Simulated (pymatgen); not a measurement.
# Powder pattern of SrPd₂As₂

SrPd₂As₂ is tetragonal, space group I4/mmm (No. 139). The neutron powder pattern was calculated from the crystal structure from 0° to 85° for neutrons of 1.622 Å (kinematic theory, the nuclei alone scatter, B factors of 0.8 to 1.1 Å²). Only the 25 strongest lines are included.

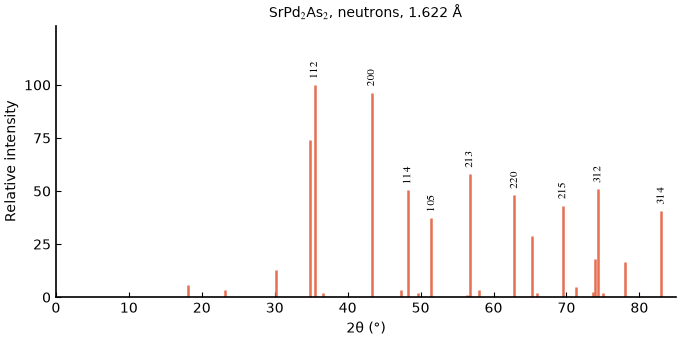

**Where would the line at 43.28° stand with neutrons of 1.15 Å?** The spacing stays at 2.199 Å, so sin θ = 1.15 / (2 × 2.199) = 0.2615 and 2θ = 30.3°.

**(200) stands at 43.28° and (008) at 78.00°. What are a and c of this tetragonal cell?** (200) gives a = d√(h² + k²) = 2.199 × 2.000 = 4.40 Å; (008) gives c = 8d = 8 × 1.289 = 10.31 Å.

**What d belongs to the highest line, at 2θ = 35.46°?** d = λ / (2 sin θ) = 1.6220 / (2 × sin 17.730°) = 2.663 Å; the planes are (112).

Measured cost: 1.2 s on 1 thread of Arm Neoverse V2, shared host (pymatgen, neutron powder pattern, SrAs2Pd2).
